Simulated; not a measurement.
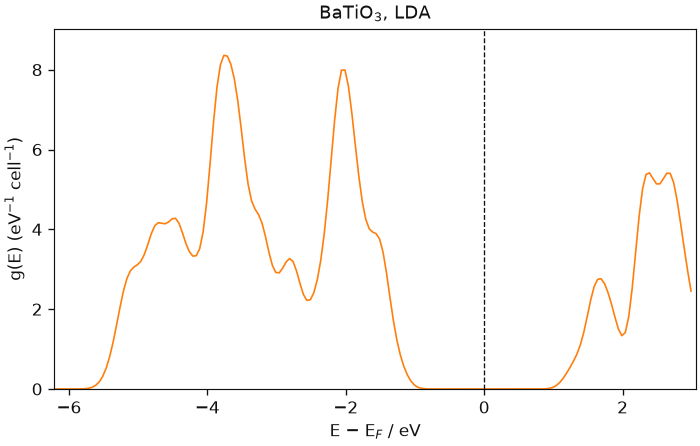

Density of states. Energies are counted from the Fermi level, put mid-gap where there is a gap. The curve is built from the levels of the k mesh with Gaussians 0.3 eV wide, which also blur the band edges.

Structure: BaTiO₃, space group R3m, 5 atoms in the cell.

Level of theory: DFT, LDA, plane waves, PAW, no spin polarisation, 6×6×6 k mesh.

Q: Metal or insulator, going by the density of states?

A: There is a gap; over the k points computed it is 2.42 eV (indirect; the smallest direct gap is 2.80 eV).

Q: How wide is the upper valence band?

A: The upper group of valence states starts about 4.3 eV under the valence-band top (which lies at −1.2 eV on this axis), with a gap beneath it; it holds about 18 electrons a cell.

The cell is at −8 GPa in this functional.

Time and hardware: the LDA single point behind this (5 atoms in its input) took 1.9 s of wall time on 4 threads of Arm Neoverse V2, with a peak memory of 0.34 GiB. The host was shared, so the time is rough. The program was a development build.
